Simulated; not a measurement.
# Dielectric function of SiO₂

SiO₂ (space group P3₂21, No. 154), with a = 4.916 Å and c = 5.408 Å. The program computed the response with PBE, from independent transitions between the bands, on a mesh of 6 × 6 × 4 k-points, with Gaussian lines of 0.25 eV full width.

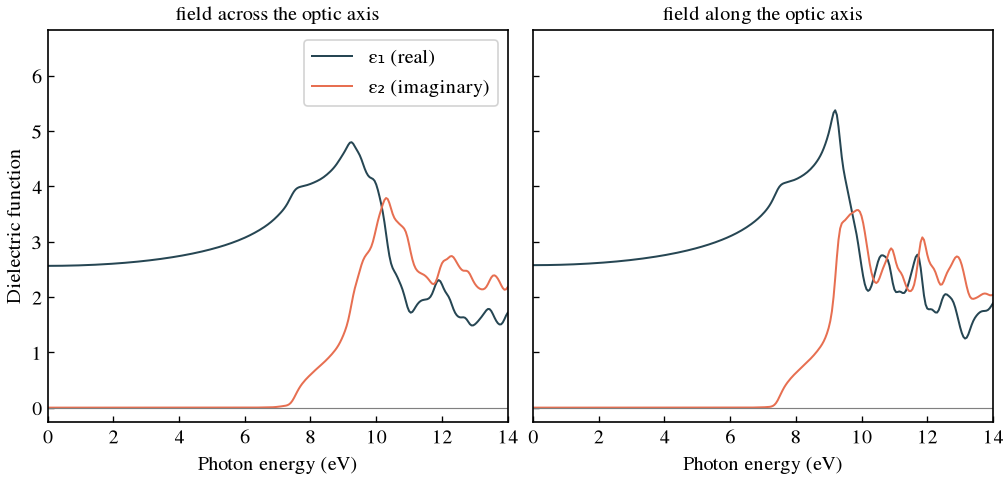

The curve of ε₁ starts from ε∞ = 2.56 with the field across the optic axis, which gives a refractive index of 1.60 for light well below the gap. ε₂ is largest at 10.3 eV, where it reaches 3.79, with further clear peaks at 12.3 and 13.6 eV. This ε₁ stays positive throughout the range shown. With the field along the optic axis, ε₁ starts from 2.58 (an index of 1.61). ε₂ is largest at 9.9 eV, where it reaches 3.57, with further clear peaks at 10.9, 11.9 and 12.9 eV. This ε₁ stays positive throughout the range shown. The smallest vertical gap on the mesh is 6.30 eV, yet ε₂ stays very small up to about 7.3 eV: the transitions in between are weak.

Small bumps, above all near the onset, can be left over from the k-mesh. The attraction between electron and hole is left out; with a gap this wide it binds excitons that shape the first part of a measured spectrum. Local fields are left out too. The smallest gap of all, 6.00 eV on the mesh, is indirect; the weak absorption that sets in there needs phonons and is missing here. PBE as a rule gives too small gaps, so direct absorption probably starts at a higher energy in the real crystal.

Measured cost: 26 s on 4 threads of Intel Xeon Platinum 8488C (Sapphire Rapids), shared host (SCF and optical response, PBE, SiO2, 9 atoms, k-mesh 5×5×4, cutoff 420 eV, dense mesh 6×6×4).
